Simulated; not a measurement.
# Charge states of O_i in AlBO₃

An O interstitial, placed in a void with 5 neighbours (O_i) in AlBO₃ (R3̄c), in a supercell of 80 atoms, by PBEsol. Formation energies are given with chemical potentials of the pure elements. For O this is the O-rich limit, where the defect costs the least; other conditions shift all charge states alike. The solid line is the lowest formation energy, dotted lines continue each charge state, and the slope is the charge.

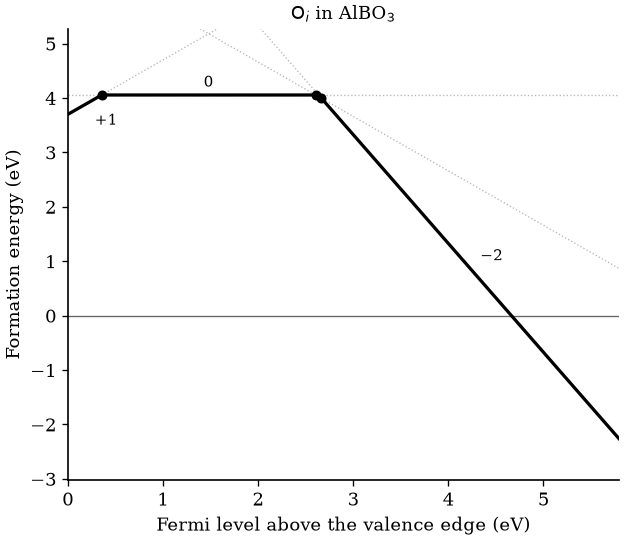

## Questions

1. Which charge state is the lowest with the Fermi level 3.5 eV above the valence edge, and what does the defect cost there?
2. Where is the level ε(+1/0)?
3. Does it act as a donor or an acceptor when the Fermi level is in the middle of the gap?

## Answers

1. −2, at 2.33 eV.
2. 0.36 eV above the valence edge, which is 5.44 eV below the conduction edge.
3. As an acceptor: it is negatively charged.

Where a line runs below zero the crystal would take up the defect until the Fermi level has moved. Charge states from +1 to −2 were run. Only this site was run; in some charge states another one may be lower. Charged states carry corrections for the periodic images and the potential's zero, of up to 0.70 eV. The gap of 5.80 eV is that of PBEsol, which is as a rule too small; with a hybrid functional levels can move by an eV or more too. Whether AlBO₃ takes this structure at room conditions isn't tested here.

Values given without a source come from calculations.

Wall times in the study that this comes from, which may hold more runs than are used here, all on 4 threads of Arm Neoverse V1, shared host:

| run | level | formula | atoms | charge | k-mesh | cutoff | runs | wall time |
| --- | --- | --- | --- | --- | --- | --- | --- | --- |
| relaxation of atoms | PBEsol | Al16B16O49 | 81 | -2 to 0 | 1×1×1 | 420 eV | 2 | 1.7 to 2.4 min each |
| relaxation of atoms | PBEsol, spin-polarised | Al16B16O49 | 81 | -2 to +1 | 1×1×1 | 420 eV | 4 | 1.9 to 4.4 min each |
| relaxation of atoms and bands | PBEsol | AlBO3 | 10 | 0 | 2×2×2 | 420 eV | 1 | 2.9 s |
| SCF, from a saved state | PBEsol | Al16B16O49 | 81 | -2 to 0 | 2×2×2 | 420 eV | 6 | 48 to 65 s each |
| SCF and fields at the nuclei, from a saved state | PBEsol, spin-polarised | Al16B16O49 | 81 | -2 to +1 | 2×2×2 | 420 eV | 4 | 2.3 to 2.4 min each |
| SCF and bands | PBEsol | AlBO3 | 10 | 0 | 4×4×4 | 420 eV | 1 | 2.8 s |
| place-levels (post-processing) | PBEsol | Al16B16O49 | 81 | 0 | – | – | 1 | 0.72 s |

Each time is that of one step. Some steps read the files of earlier runs, which need not all be listed here.
